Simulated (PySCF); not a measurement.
# wB97X/def2-TZVP run of CH4O (methanol)

What is the energy change on altering one bond length of CH4O (methanol) at wB97X/def2-TZVP? 

The calculation is run with PySCF 2.14.0.

1 further run of the same task is left out (set aside as unsound or not needed).

**What was measured.**

From NIST CCCBDB, for the gas: dipole moment 1.7 D.

The results are compared with them further down.

### 1 The molecule

CH4O: 6 atoms, total charge 0, spin state singlet. As SMILES, `CO`. Geometry: relaxed at PBE0-D4/def2-TZVP.

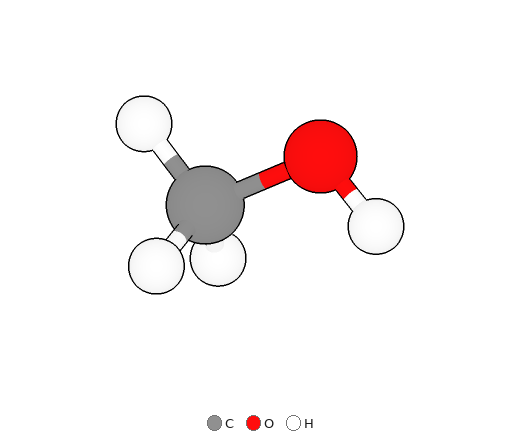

The structure, seen from a chosen angle (carbon grey, oxygen red, hydrogen white).

### 2 A single-point energy at wB97X/def2-TZVP

The input, calc.py:

```python
from pyscf import gto, dft

molecule = gto.M(
    atom='''
C       -0.088400      -0.207400      -0.275700
O       -0.165000       0.316500       1.030100
H       -0.864700      -0.968400      -0.360900
H        0.878800      -0.683600      -0.479200
H       -0.272700       0.554400      -1.043400
H        0.512100       0.988500       1.129100
''',
    max_memory=1860,
    verbose=3,
    charge=0,
    basis='def2-tzvp',
)

ks = dft.RKS(molecule)
ks.xc = 'wb97x'
ks.conv_tol = 1e-10
ks.grids.level = 5
ks.kernel()
if not ks.converged:
    ks = ks.newton().run(ks.mo_coeff, ks.mo_occ)

etot = ks.e_tot
print(f'total energy: {etot:.8f} hartree')
```

Launch:

```
$ OMP_NUM_THREADS=1 python calc.py
```

The program printed:

```text
converged SCF energy = -115.738452629496
total energy: -115.73845263 hartree
```

Run time: 21 s. Hardware: 1 thread of Intel Xeon at 2.70GHz, shared host; peak memory 0.41 GiB.

### 3 The distorted shape

The input, input.xyz:

```xyz
6

C     -0.291520    -0.408990    -0.305399
O     -0.368120     0.114910     1.000401
H     -1.067820    -1.169990    -0.390599
H      0.675680    -0.885190    -0.508899
H     -0.475820     0.352810    -1.073099
H      0.512100     0.988500     1.129100
```

The input, calc.py:

```python
from pyscf import gto, dft

system = gto.Mole()
system.atom = 'input.xyz'
system.spin = 0
system.max_memory = 1860
system.verbose = 3
system.basis = 'def2-tzvp'
system.build()

mf = dft.RKS(system, xc='wb97x')
mf.grids.level = 5
mf.conv_tol = 1e-10
mf.kernel()
if not mf.converged:
    mf = mf.newton().run(mf.mo_coeff, mf.mo_occ)

e_final = mf.e_tot
print('E(%s) = %.9f' % ('WB97X', e_final))
```

Launch:

```
$ OMP_NUM_THREADS=1 python calc.py
```

The program printed:

```text
converged SCF energy = -115.693635689922
E(WB97X) = -115.693635690
```

Run time: 25 s. Hardware: 1 thread of Intel Xeon at 2.70GHz, shared host; peak memory 0.41 GiB.

### 4 Summary of results

Level: wB97X/def2-TZVP.

```
                                                         quantity          value
                                        first shape: total energy  -115.73845 Eh
                                       first shape: dipole moment         1.72 D
                                         first shape: HOMO energy      -10.42 eV
                                         first shape: LUMO energy        3.28 eV
                                       first shape: HOMO–LUMO gap       13.70 eV
                                    distorted shape: total energy  -115.69364 Eh
                                   distorted shape: dipole moment         1.80 D
                                     distorted shape: HOMO energy      -10.23 eV
                                     distorted shape: LUMO energy        1.76 eV
                                   distorted shape: HOMO–LUMO gap       11.99 eV
energy change with the O2–H6 bond stretched from 0.959 to 1.247 Å       1.220 eV
```

What this shows: With the O2–H6 bond stretched from 0.959 to 1.247 Å the energy rises by 1.22 eV (118 kJ/mol). The first shape isn't relaxed at this level, so the change isn't measured from a minimum. Experiment gives 1.70 D for the dipole moment (NIST CCCBDB), so the computed value is 0.02 D (1.3 %) too high. Mulliken charges (distorted shape) run from -0.47 on O2 to +0.30 on H6; they depend strongly on the basis.
